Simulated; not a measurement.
# SiO2 (P4_2/mnm): free strain along c against strain, fitted and tested on a withheld row

System: SiO2 (P4_2/mnm), 4 O and 2 Si in the cell. From the study “SiO2 (P4_2/mnm): modes against biaxial strain in the (001) plane, that of a and b”.

Method: DFT LDA, scalar-relativistic, plane waves, PAW; PAW set soft_1. Settings shared by all rows: cutoff 420 eV. The PAW files were made for PBE; the program adapts parts of them to the functional of the run, but their partial waves stay those of PBE, an approximation that was not tested in this session. Only the zone centre was solved, so an instability at another wavevector cannot show here.

Stress is positive in compression; energies are extrapolated to zero smearing, and E0 is that at rest; the axis is the normal of the plane; the edges not held and the atoms are relaxed in each cell.

Results; the value marked ? is withheld:

| strain (%) | free strain along c (%) |
| --- | --- |
| -4 | 2.419 |
| -3 | 1.747 |
| -2 | 1.123 |
| -1 | ? |
| 0 | 0.000 |
| 1 | -0.504 |
| 2 | -0.974 |
| 3 | -1.411 |
| 4 | -1.821 |

What free strain along c should the row at strain = -1 % hold? Fit a suitable law to the other rows.

**Law.** A free edge answers a strain in proportion at first, so a cubic holds the ratio and its change. In symbols, y = c0 + c1 x + c2 x² + c3 x³, both in %, with free strain along c in %.

**Fit.** Least squares on 8 rows gives c0 = -1.8153e-4, c1 = -0.52205, c2 = 0.018695 and c3 = -4.9452e-4.

| strain (%) | computed | fit | computed − fit |
| --- | --- | --- | --- |
| -4 | 2.419 | 2.4188 | 0.0002 |
| -3 | 1.747 | 1.7476 | -0.0006 |
| -2 | 1.123 | 1.1227 | 0.0003 |
| 0 | 0.000 | -0.0002 | 0.0002 |
| 1 | -0.504 | -0.5040 | 0.0000 |
| 2 | -0.974 | -0.9735 | -0.0005 |
| 3 | -1.411 | -1.4114 | 0.0004 |
| 4 | -1.821 | -1.8209 | -0.0001 |

At zero strain the ratio is −c1 = 0.522, the biaxial relaxation ratio of this plane.

**Prediction.** At strain = -1 % the law predicts 0.5411 %. The computed value is 0.541 %, within one unit of its last digit of the prediction. The row lies between fitted rows, so this is an interpolation. The miss is of the size of the rounding of the printed values.

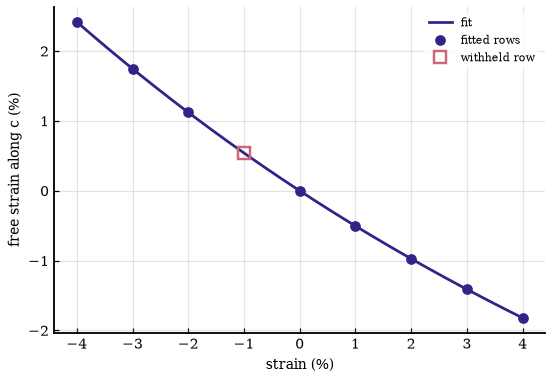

The rows, the fitted law and the withheld row.

Measured cost of this study's runs, whether or not they are used above (LDA, SiO2, 6 atoms, cutoff 420 eV), all on 8 threads of Arm Neoverse V2, shared host:

| run | k-mesh | runs | wall time |
| --- | --- | --- | --- |
| cell relaxation | 6×6×8 | 2 | 2.9 to 3.3 s each |
| cell relaxation | 8×8×8 | 9 | 2.9 to 5.3 s each |
| DFPT phonons | 8×8×8 | 9 | 29 to 33 s each |

[Hosts, paths, dates, database ids (printed as entryN), source tags and the programs' standing remarks are cut or masked in the printed files.]
